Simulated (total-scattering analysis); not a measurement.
# Neighbours in liquid Co₄₂Cr₃₀Fe₁₆Ni₁₂

400 atoms of liquid Co₄₂Cr₃₀Fe₁₆Ni₁₂ at 2320 K were simulated by classical molecular dynamics, 2NN MEAM potential (Wang, Kwon, Kim and Lee, npj Comput. Mater. 9, 60 (2023)). The density is 7.06 g/cm³. All curves are averages over 8.0 ps. How it was made: 400 atoms placed at random at 7.2 g/cm³, melted at 2940 K for 8 ps, cooled at 200 K/ps. Whether it lies above its melting point isn't tested.

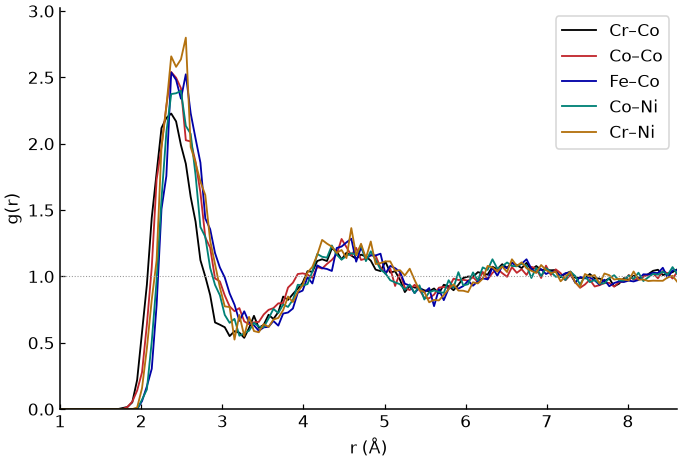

The Cr–Co curve has its first peak at 2.35 Å and its first minimum at 3.20 Å. Counting up to there gives 4.08 Co atoms around each Cr. The count from the other side follows from the composition: 4.08 × 0.295/0.425 = 2.83 Cr around each Co. g(r) doesn't fall to zero there (it stays at 0.58), so the count depends somewhat on where the shell is taken to end. Far out g(r) tends to 1, the average density: there is no long-range order. Fe–Ni, Cr–Cr, Fe–Fe, Ni–Ni and Cr–Fe are not drawn, to keep the plot readable. Where g is still large at the end of a shell, the count depends much on where that end is set.

```
pair a–b  first peak (Å)  end of the first shell (Å)  g there  b around a  a around b
   Cr–Co            2.35                        3.20     0.58        4.08        2.83
   Co–Co            2.38                        3.38     0.65        5.25        5.25
   Fe–Co            2.40                        3.52     0.61        5.66        2.10
   Co–Ni            2.46                        3.28     0.59        1.29        4.49
   Cr–Ni            2.46                        3.38     0.60        1.53        3.69
   Fe–Ni            2.48                        3.48     0.51        1.65        2.12
   Cr–Cr            2.51                        3.48     0.59        4.18        4.18
   Fe–Fe            2.52                        3.62     0.58        2.15        2.15
   Ni–Ni            2.54                        3.10     0.49        1.22        1.22
   Cr–Fe            2.63                        3.60     0.58        2.18        4.08
```

The run (LAMMPS, dynamics of 31168 steps in all, Cr118Fe63Co170Ni49, 400 atoms) took 2.7 min on 1 thread of AMD EPYC 9R45 (Zen 5), shared host.
